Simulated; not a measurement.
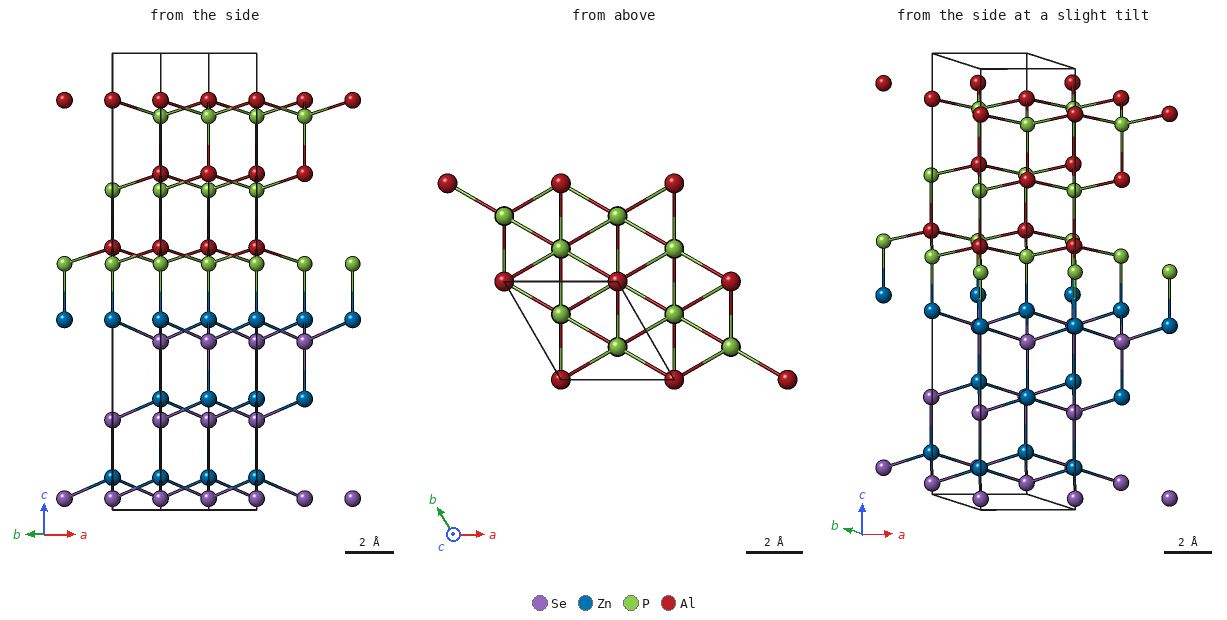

A ball-and-stick picture of a periodic stack of two materials, seen from the side, from above and from the side at a slight tilt; the box is the simulation cell in a reduced setting, and 2×2 cells are drawn in the plane (a layer on the cell's face shows at both ends).

Q: Give the two components and their Miller indices.

A: ZnSe (1 1 1) (F-43m, 6 atoms) and AlP (1 1 1) (F-43m, 6 atoms).

Q: Give the in-plane cell and the period of the stack.

A: The in-plane vectors are 4.05 and 4.05 Å long, those of ZnSe, to which AlP is strained; the stack repeats after 19.3 Å.

The atoms and the stacking vector were relaxed with DFT PBE, scalar-relativistic, plane waves, PAW, the in-plane cell held. The two parents, named as they started, are listed structures, not always the stable forms, and thin layers can change their stacking on relaxation.

Timing: the PBE cell relaxation behind this (12 atoms in its input) needed 19 min on one thread of Arm Neoverse N1, with a peak memory of 0.95 GiB. The host was shared with other jobs. The program was a development build.
